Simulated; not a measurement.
# Spectral function of bilayer MoS₂

Two sheets of MoS₂, cut from the crystal (space group R3̄m), with relaxed atoms (a = 3.134 Å in the plane). On the left, the states along lines of the zone; on the right, cuts at fixed wave vector, each scaled to its own maximum. Calculated with the PBE functional (a plane-wave cutoff of 420 eV and 12 × 12 × 1 k-points). Zero is the Fermi level.

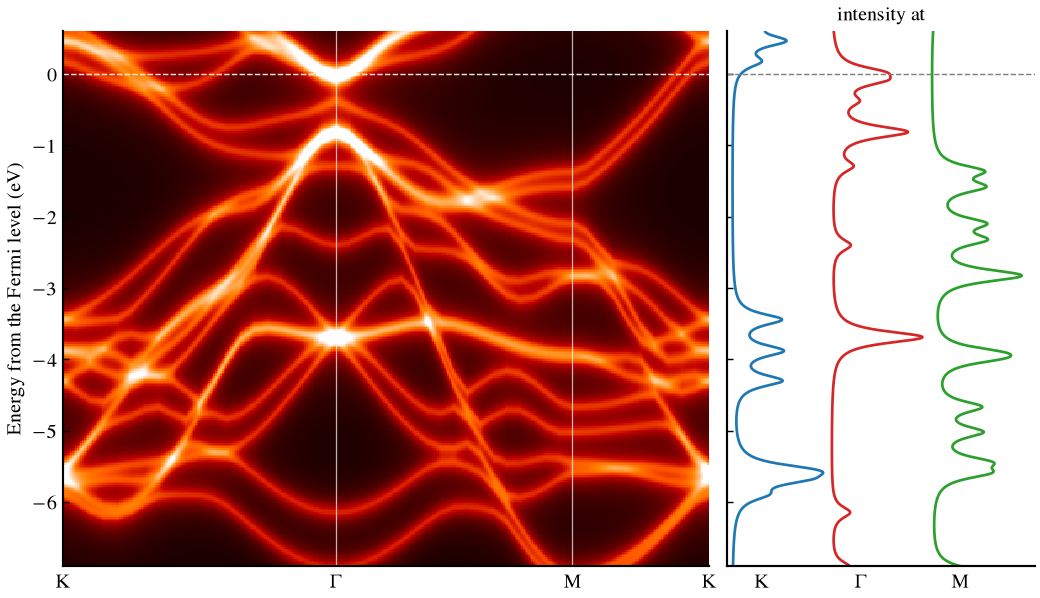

Bands cross the Fermi level on this path, so the sheet is a metal in this calculation. The curve at M has its uppermost filled peaks at −1.37, −1.58, −2.10 and −2.32 eV.

For this picture levels are drawn 200 meV wide (full width at half height), and joined by number between the computed points, so a crossing can look like a narrow gap; bright means much weight. No photoemission matrix elements are included. Photoemission itself sees only the part below zero. This form is metastable: the sheets' stable form is the 1H one, and the 1T form distorts in a doubled cell. Spin–orbit coupling is left out.

Run time: 25 s on 2 threads of AMD EPYC 7571, shared host (SCF, states at listed k-points, fields at the nuclei and DOS, PBE, MoS2, 6 atoms, k-mesh 12×12×1, cutoff 420 eV).
